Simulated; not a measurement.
Consider ScCd (Pm-3m), space group Pm-3m.

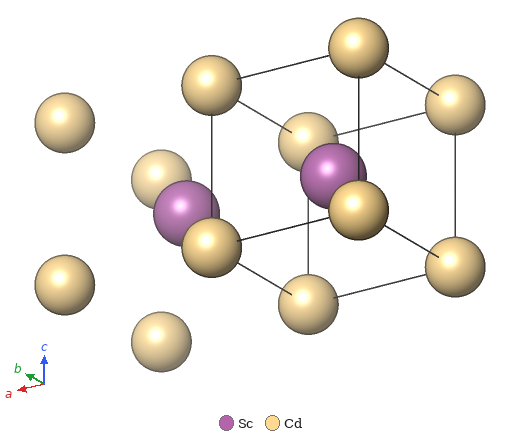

The structure (scandium purple, cadmium orange). 2×1×1 cells are drawn. Some periodic images of atoms are drawn too.

```cif
data_structure
_symmetry_space_group_name_H-M 'P 1'
_symmetry_Int_Tables_number 1
_cell_length_a 3.5199
_cell_length_b 3.5199
_cell_length_c 3.5199
_cell_angle_alpha 90.000
_cell_angle_beta 90.000
_cell_angle_gamma 90.000
_cell_volume 43.61
loop_
_atom_site_label
_atom_site_type_symbol
_atom_site_fract_x
_atom_site_fract_y
_atom_site_fract_z
_atom_site_occupancy
Sc1 Sc 0.50000 0.50000 0.50000 1
Cd2 Cd 0.00000 0.00000 0.00000 1
```

Level of theory: DFT PBEsol, scalar-relativistic, plane waves, PAW; PAW set soft_1. Settings: cutoff 420 eV, 12×12×12 k-mesh, 4×4×4 q-mesh, Methfessel-Paxton occupations, smearing width 0.2 eV, volume 1.03 of the rest volume, PAW set soft 1. With no gap, or one that is small against the smearing, the frequencies hang on the k mesh and the smearing, most of all near Kohn anomalies. The phonon runs are without spin polarisation, although the cell has an odd electron count. The PAW files were made for PBE and serve the other functionals too.

Interpolated from a 4×4×4 q mesh.

Q: What does the calculation give for the phonon branches?

With 2 atoms in the cell there are 6 branches, three of them acoustic and zero at Γ. The masses differ by a factor of 2.5 (Cd against Sc): the 3 top branches, three for each Sc, split off, and on this path no mode lies between 96 and 120 cm⁻¹. On this path the spectrum ends at 208 cm⁻¹ (at M). No branch goes imaginary on this path.

Phonon branches along the path, in cm⁻¹:

```csv
point,branch 1,branch 2,branch 3,branch 4,branch 5,branch 6
Γ,0,0,0,167,167,167
X,92,92,92,158,158,191
M,33,33,94,120,208,208
Γ,0,0,0,167,167,167
R,86,86,86,180,180,180
X,92,92,92,158,158,191
jump to R,86,86,86,180,180,180
M,33,33,94,120,208,208
```

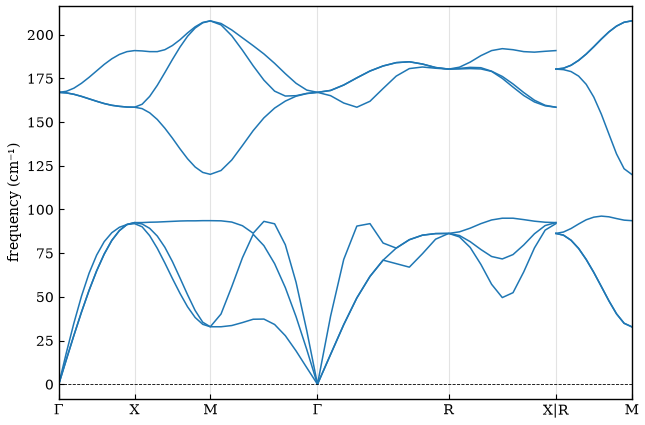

Phonon branches along the path.

Run time: 6.3 min on 4 threads of Arm Neoverse V1, shared host (DFPT phonons, PBEsol, ScCd, 2 atoms, k-mesh 12×12×12, cutoff 420 eV, q-mesh 4×4×4).

[Logs are printed without paths, hosts, clocks, repeated set-up lines and the standing remarks that a program may print on its own settings, such as how far it seeks lower states.]

[Hosts, paths, dates, database ids (printed as entryN), source tags and the programs' standing remarks are cut or masked in the printed files.]
